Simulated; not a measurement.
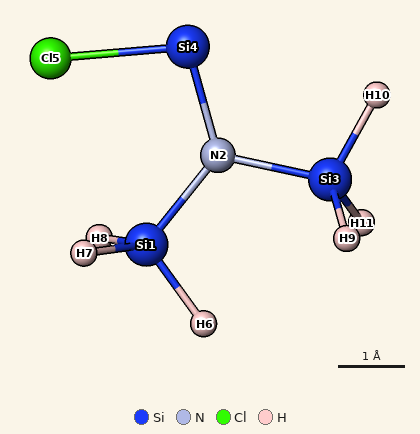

Fig. 1: The starting structure (ball-and-stick view, seen on its broad side; atoms are numbered from 1 in the order of the input). Bond lengths as drawn: Cl–Si 2.11 Å, H–Si 1.48 to 1.49 Å and N–Si 1.72 to 1.76 Å.

Molecular dynamics, with input and output: Si$_{3}$NH$_{6}$Cl (part 1 of 2)

The run: molecular dynamics of Si$_{3}$NH$_{6}$Cl, SMILES [SiH3]N([SiH3])[Si]Cl. Method and program: RKS r2SCAN-d3bj/6-31G*.

The geometry comes from this level: PBE0-D4/def2-TZVP. Figures and captions count atoms from 1; the log counts them from 0 in places.

## The input
```yaml
crystal:
  periodic: [false, false, false]
  atoms:
    - {symbol: Si, position_ang: [-1.347035, -0.201173, 0.399523]}
    - {symbol: N, position_ang: [0.169350, 0.232462, -0.385834]}
    - {symbol: Si, position_ang: [1.646201, -0.311804, 0.389741]}
    - {symbol: Si, position_ang: [0.332605, 1.138267, -1.842438]}
    - {symbol: Cl, position_ang: [-1.700603, 1.493313, -2.289360]}
    - {symbol: H, position_ang: [-0.959469, -0.972019, 1.613489]}
    - {symbol: H, position_ang: [-2.100121, 1.003285, 0.817086]}
    - {symbol: H, position_ang: [-2.176206, -1.064742, -0.471693]}
    - {symbol: H, position_ang: [1.750168, 0.252378, 1.758661]}
    - {symbol: H, position_ang: [2.780202, 0.166442, -0.442648]}
    - {symbol: H, position_ang: [1.670307, -1.793508, 0.473971]}
basis:
  gaussian: {orbitals: "6-31G*"}
hamiltonian: {xc: {name: r2SCAN}, dispersion: d3bj}
md: {timestep: 2 fs, n_steps: 30, ensemble: nvt_nose_hoover, temperature: 500, initial_velocities: maxwell_boltzmann, seed: 787}
```

Run as:
```bash
dft run in.yaml --threads 4 --pin off --events-out ev --progress --plain --max-ram 10444MiB
```

## Output
```
Warning: the engine holds no damping parameters fitted to this dispersion correction and functional, so the run takes those fitted to r2scan beside the three-body term, which d3bj leaves out (hamiltonian.dispersion, under Limitations)
Functional definition: r2SCAN
  name "r2SCAN"
  cite "Furness, Kaplan, Ning, Perdew & Sun, J. Phys. Chem. Lett. 11, 8208 (2020) doi:10.1021/acs.jpclett.0c02405"
  cite "Furness, Kaplan, Ning, Perdew & Sun, J. Phys. Chem. Lett. 11, 9248 (2020) doi:10.1021/acs.jpclett.0c03077"
  parent r2scan
  parameter k0 = 0.174
  parameter k1 = 0.065
  parameter a1 = 4.9479
  exchange = r2scan_x(k0 = k0, k1 = k1, a1 = a1)
  correlation = r2scan_c
1285 factors; their error is unknown
mean field evaluation 1: about -37732.2072 eV, gradient 6.0e1 eV
mean field evaluation 2: about -37688.6870 eV, gradient 1.3e2 eV
mean field evaluation 4: about -37739.4058 eV, gradient 8.1e0 eV
mean field evaluation 8: about -37739.5043 eV, gradient 1.6e-1 eV
mean field -37739.50433465 eV, -1386.9012035435 hartree, gradient 9.0e-5 eV, S^2 0.000000; 0 other end points of the search recorded, 0 dependent functions left out
the calculation of the forces begins
reference -37739.50434660 eV, -1386.9012039828 hartree; 36, 36 occupied and 67, 67 virtual orbitals, 1285 factors
md step     0: t =     0.00 fs  T =   500.0 K  F+E_penalty+E_count = -37739.61250217 eV  E_kin = 0.581670 eV  conserved = -37739.03083218 eV  (26 SCF iters)
these checks for a lower state are left out or cut short: starts, cluster_reference, orbital_swaps, neighbouring_geometries, increment
1285 factors; their error is unknown
mean field evaluation 16: about -37739.4057 eV, gradient 2.9e0 eV
mean field -37739.33492771 eV, -1386.8949779533 hartree, gradient 1.3e-5 eV, S^2 0.000000; 0 other end points of the search recorded, 0 dependent functions left out
the calculation of the forces begins
reference -37739.33493968 eV, -1386.8949783933 hartree; 36, 36 occupied and 67, 67 virtual orbitals, 1285 factors
md step     1: t =     2.00 fs  T =   377.1 K  F+E_penalty+E_count = -37739.44353372 eV  E_kin = 0.438644 eV  conserved = -37739.00490068 eV  (29 SCF iters, 3 dispersion substeps)
[... from here on the SCF iterations and repeated set-up lines of each step are left out, up to the last step ...]
md step     2: t =     4.00 fs  T =   272.1 K  F+E_penalty+E_count = -37739.30719547 eV  E_kin = 0.316525 eV  conserved = -37738.99075910 eV  (30 SCF iters, 3 dispersion substeps)
md step     3: t =     6.00 fs  T =   320.7 K  F+E_penalty+E_count = -37739.39078327 eV  E_kin = 0.373063 eV  conserved = -37739.01800154 eV  (30 SCF iters, 3 dispersion substeps)
md step     4: t =     8.00 fs  T =   280.2 K  F+E_penalty+E_count = -37739.34142555 eV  E_kin = 0.326021 eV  conserved = -37739.01598391 eV  (29 SCF iters, 3 dispersion substeps)
md step     5: t =    10.00 fs  T =   148.1 K  F+E_penalty+E_count = -37739.16462041 eV  E_kin = 0.172348 eV  conserved = -37738.99314874 eV  (30 SCF iters, 3 dispersion substeps)
md step     6: t =    12.00 fs  T =   173.0 K  F+E_penalty+E_count = -37739.19366576 eV  E_kin = 0.201260 eV  conserved = -37738.99361364 eV  (31 SCF iters, 3 dispersion substeps)
md step     7: t =    14.00 fs  T =   318.3 K  F+E_penalty+E_count = -37739.39586756 eV  E_kin = 0.370349 eV  conserved = -37739.02738385 eV  (30 SCF iters, 3 dispersion substeps)
md step     8: t =    16.00 fs  T =   284.5 K  F+E_penalty+E_count = -37739.33855415 eV  E_kin = 0.330941 eV  conserved = -37739.01038801 eV  (30 SCF iters, 3 dispersion substeps)
md step     9: t =    18.00 fs  T =   222.1 K  F+E_penalty+E_count = -37739.24340835 eV  E_kin = 0.258399 eV  conserved = -37738.98865375 eV  (30 SCF iters, 3 dispersion substeps)
md step    10: t =    20.00 fs  T =   315.5 K  F+E_penalty+E_count = -37739.37940169 eV  E_kin = 0.366999 eV  conserved = -37739.01711024 eV  (30 SCF iters, 3 dispersion substeps)
md step    11: t =    22.00 fs  T =   326.6 K  F+E_penalty+E_count = -37739.39308050 eV  E_kin = 0.379947 eV  conserved = -37739.01922642 eV  (29 SCF iters, 3 dispersion substeps)
md step    12: t =    24.00 fs  T =   198.2 K  F+E_penalty+E_count = -37739.22111529 eV  E_kin = 0.230590 eV  conserved = -37738.99784214 eV  (29 SCF iters, 3 dispersion substeps)
md step    13: t =    26.00 fs  T =   165.3 K  F+E_penalty+E_count = -37739.17491364 eV  E_kin = 0.192302 eV  conserved = -37738.99087983 eV  (31 SCF iters, 3 dispersion substeps)
md step    14: t =    28.00 fs  T =   267.6 K  F+E_penalty+E_count = -37739.32319212 eV  E_kin = 0.311262 eV  conserved = -37739.02147521 eV  (31 SCF iters, 3 dispersion substeps)
md step    15: t =    30.00 fs  T =   235.3 K  F+E_penalty+E_count = -37739.27675981 eV  E_kin = 0.273765 eV  conserved = -37739.01413833 eV  (30 SCF iters, 3 dispersion substeps)
md step    16: t =    32.00 fs  T =   142.7 K  F+E_penalty+E_count = -37739.14007086 eV  E_kin = 0.165958 eV  conserved = -37738.98655479 eV  (30 SCF iters, 3 dispersion substeps)
md step    17: t =    34.00 fs  T =   218.4 K  F+E_penalty+E_count = -37739.25171239 eV  E_kin = 0.254091 eV  conserved = -37739.01143497 eV  (30 SCF iters, 3 dispersion substeps)
md step    18: t =    36.00 fs  T =   262.7 K  F+E_penalty+E_count = -37739.31076675 eV  E_kin = 0.305600 eV  conserved = -37739.02094228 eV  (30 SCF iters, 3 dispersion substeps)
md step    19: t =    38.00 fs  T =   146.5 K  F+E_penalty+E_count = -37739.15382798 eV  E_kin = 0.170484 eV  conserved = -37739.00088581 eV  (30 SCF iters, 3 dispersion substeps)
md step    20: t =    40.00 fs  T =    92.4 K  F+E_penalty+E_count = -37739.07604868 eV  E_kin = 0.107542 eV  conserved = -37738.98716291 eV  (30 SCF iters, 3 dispersion substeps)
md step    21: t =    42.00 fs  T =   206.4 K  F+E_penalty+E_count = -37739.23718134 eV  E_kin = 0.240074 eV  conserved = -37739.01728680 eV  (30 SCF iters, 3 dispersion substeps)
md step    22: t =    44.00 fs  T =   224.5 K  F+E_penalty+E_count = -37739.25511199 eV  E_kin = 0.261159 eV  conserved = -37739.01645388 eV  (30 SCF iters, 3 dispersion substeps)
md step    23: t =    46.00 fs  T =   159.2 K  F+E_penalty+E_count = -37739.14588624 eV  E_kin = 0.185186 eV  conserved = -37738.98537561 eV  (30 SCF iters, 3 dispersion substeps)
md step    24: t =    48.00 fs  T =   274.6 K  F+E_penalty+E_count = -37739.29764317 eV  E_kin = 0.319456 eV  conserved = -37739.00547561 eV  (31 SCF iters, 3 dispersion substeps)
md step    25: t =    50.00 fs  T =   407.7 K  F+E_penalty+E_count = -37739.46658637 eV  E_kin = 0.474332 eV  conserved = -37739.02380919 eV  (29 SCF iters, 3 dispersion substeps)
md step    26: t =    52.00 fs  T =   348.2 K  F+E_penalty+E_count = -37739.37476721 eV  E_kin = 0.405110 eV  conserved = -37739.00603689 eV  (30 SCF iters, 3 dispersion substeps)
md step    27: t =    54.00 fs  T =   281.5 K  F+E_penalty+E_count = -37739.27426362 eV  E_kin = 0.327442 eV  conserved = -37738.98732705 eV  (30 SCF iters, 3 dispersion substeps)
md step    28: t =    56.00 fs  T =   363.2 K  F+E_penalty+E_count = -37739.39282768 eV  E_kin = 0.422574 eV  conserved = -37739.01512360 eV  (30 SCF iters, 3 dispersion substeps)
md step    29: t =    58.00 fs  T =   349.1 K  F+E_penalty+E_count = -37739.37724528 eV  E_kin = 0.406175 eV  conserved = -37739.02087596 eV  (28 SCF iters, 3 dispersion substeps)
these checks for a lower state are left out or cut short: starts, cluster_reference, orbital_swaps, neighbouring_geometries, increment
1285 factors; their error is unknown
mean field -37739.04662822 eV, -1386.8843831426 hartree, gradient 1.1e-5 eV, S^2 0.000000; 0 other end points of the search recorded, 0 dependent functions left out
the calculation of the forces begins
reference -37739.04664023 eV, -1386.8843835838 hartree; 36, 36 occupied and 67, 67 virtual orbitals, 1285 factors
1285 factors; their error is unknown
mean field evaluation 256: about -37739.1555 eV, gradient 3.1e-2 eV
mean field -37739.04662822 eV, -1386.8843831426 hartree, gradient 1.1e-5 eV, S^2 0.000000; 1 other end points of the search recorded, 0 dependent functions left out
the calculation of the forces begins
reference -37739.04664023 eV, -1386.8843835838 hartree; 36, 36 occupied and 67, 67 virtual orbitals, 1285 factors
md step    30: t =    60.00 fs  T =   190.6 K  F+E_penalty+E_count = -37739.15471242 eV  E_kin = 0.221712 eV  conserved = -37738.98663634 eV  (29 SCF iters, 3 dispersion substeps)
```

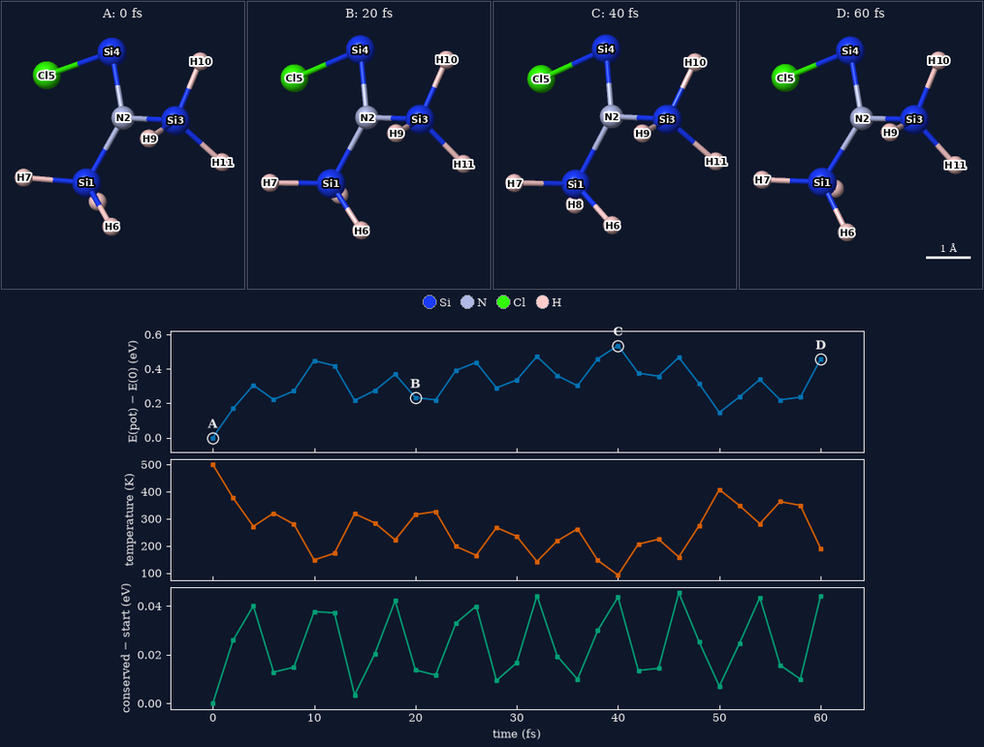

Fig. 2: Frames of the molecular dynamics (ball-and-stick, seen at a tilt) above the curves, on which the letters mark them. The trajectory kept here has 31 frames over 60 fs. The temperature starts at 500 K, ranges from 92 to 500 K and averages 244 K over the second half. The potential energy ends 0.458 eV above its first value. The conserved quantity stays within 0.045 eV. After an unweighted best fit of the last frame on the first, the root-mean-square displacement is 0.16 Å, and H6 has moved furthest (0.29 Å).

```
Total energy: -37739.15472442 eV, -1386.8883556048 hartree
Atom 0 at    -1.394649    -0.160385     0.370950 Å, force    -0.113575    -1.631349    -3.107577 eV/Å
Atom 1 at     0.185436     0.221866    -0.367912 Å, force    -0.188756     0.653048    -0.419990 eV/Å
Atom 2 at     1.669383    -0.311237     0.369092 Å, force     0.711920     1.069555     0.382323 eV/Å
Atom 3 at     0.354898     1.148202    -1.860461 Å, force    -0.007061    -0.317109     0.436213 eV/Å
Atom 4 at    -1.701321     1.453241    -2.232642 Å, force    -0.165352     0.375633    -0.358335 eV/Å
Atom 5 at    -1.270967    -1.115523     1.414973 Å, force     0.460463    -0.769977     1.213273 eV/Å
Atom 6 at    -2.159097     0.947898     0.786152 Å, force    -0.673290     1.371836     0.529959 eV/Å
Atom 7 at    -2.137286    -0.918214    -0.788458 Å, force     0.369283     0.566045     1.184009 eV/Å
Atom 8 at     1.882256     0.305693     1.676067 Å, force    -0.203644     0.252914     0.655009 eV/Å
Atom 9 at     2.882998     0.219265    -0.336632 Å, force    -0.324345    -0.402252    -0.383328 eV/Å
Atom 10 at     1.628298    -1.719832     0.626634 Å, force     0.134356    -1.168345    -0.131556 eV/Å
Dipole moment:     0.194630    -0.143508     0.291544 e Å
```

## Trajectory as extended XYZ (Å, eV, eV/Å), 19 of the 31 frames kept, from step=0 to step=30
```
11
Properties=species:S:1:pos:R:3:forces:R:3 step=0 time_fs=0.0 energy=-37739.61250 temperature=500.0
Si   -1.3470   -0.2012    0.3995   -0.2898  -0.1455   0.2508
N     0.1694    0.2325   -0.3858   -0.0740   0.0109  -0.0127
Si    1.6462   -0.3118    0.3897    0.3182  -0.0929   0.1286
Si    0.3326    1.1383   -1.8424    0.3584   0.2058  -0.3503
Cl   -1.7006    1.4933   -2.2894   -0.2966   0.0743  -0.1009
H    -0.9595   -0.9720    1.6135   -0.0189  -0.0150   0.0244
H    -2.1001    1.0033    0.8171   -0.0306   0.0273   0.0143
H    -2.1762   -1.0647   -0.4717   -0.0329  -0.0228  -0.0177
H     1.7502    0.2524    1.7587    0.0164   0.0108   0.0419
H     2.7802    0.1664   -0.4426    0.0354  -0.0095   0.0129
H     1.6703   -1.7935    0.4740    0.0143  -0.0434   0.0086
11
Properties=species:S:1:pos:R:3:forces:R:3 step=2 time_fs=4.0 energy=-37739.30720 temperature=272.1
Si   -1.3504   -0.1958    0.4068   -0.7843  -1.0745  -2.8276
N     0.1601    0.2401   -0.3925    0.0492   0.0329   0.2734
Si    1.6347   -0.3010    0.3796    0.4580   0.4027  -0.8308
Si    0.3517    1.1364   -1.8422    0.0615   0.2510  -0.4503
Cl   -1.6957    1.4802   -2.2720   -0.1962   0.1886  -0.2095
H    -1.0378   -0.9667    1.5514    0.4199  -0.9602   1.2104
H    -2.0847    0.9422    0.8315   -0.7208   1.1227   0.3548
H    -2.1584   -1.0310   -0.6716    0.5923   0.6618   1.2795
H     1.6510    0.2611    1.7264    0.3306   0.1953   0.4729
H     2.7619    0.0817   -0.5498   -0.1743   0.1687   0.4897
H     1.6714   -1.7399    0.4177   -0.0361  -0.9889   0.2376
11
Properties=species:S:1:pos:R:3:forces:R:3 step=3 time_fs=6.0 energy=-37739.39078 temperature=320.7
Si   -1.3536   -0.1952    0.4052   -0.9156  -0.6756  -1.5334
N     0.1555    0.2441   -0.3949    0.1235   0.0353   0.3793
Si    1.6299   -0.2948    0.3729    0.3767  -0.2988  -0.4417
Si    0.3614    1.1360   -1.8430   -0.0884   0.2722  -0.4851
Cl   -1.6936    1.4739   -2.2637   -0.1407   0.2351  -0.2653
H    -1.0542   -1.0159    1.5872    0.1752  -0.2806   0.1962
H    -2.1169    0.9736    0.8583   -0.1455   0.2606   0.0573
H    -2.1173   -0.9784   -0.7062    0.3310   0.4117   1.1930
H     1.6179    0.2765    1.7365    0.4203   0.0390   0.1268
H     2.7436    0.0468   -0.5788   -0.0610   0.3005   0.4903
H     1.6704   -1.7673    0.4015   -0.0755  -0.2994   0.2825
11
Properties=species:S:1:pos:R:3:forces:R:3 step=5 time_fs=10.0 energy=-37739.16462 temperature=148.1
Si   -1.3635   -0.1959    0.3981   -0.0865   0.8597   1.9759
N     0.1477    0.2523   -0.3964    0.2833   0.0806   0.4237
Si    1.6215   -0.2846    0.3586    0.0376  -1.4234   0.6900
Si    0.3804    1.1363   -1.8466   -0.3689   0.2544  -0.4383
Cl   -1.6897    1.4622   -2.2478   -0.0519   0.3039  -0.3647
H    -1.0753   -1.1196    1.6447   -0.1151   0.7509  -1.1423
H    -2.1760    1.0340    0.9071    0.6707  -0.9216  -0.3601
H    -2.0213   -0.8495   -0.6657   -1.1258  -1.0095  -0.6984
H     1.6018    0.3047    1.7557    0.4710  -0.2261  -0.4784
H     2.7089    0.0162   -0.5863    0.3900   0.4792   0.1374
H     1.6586   -1.8268    0.4017   -0.1044   0.8518   0.2552
```

Time and hardware: the run behind this (11 atoms in its input) took 71 s (wall time) on 4 threads of Arm Neoverse V2. The host was shared, and the program was a development build.
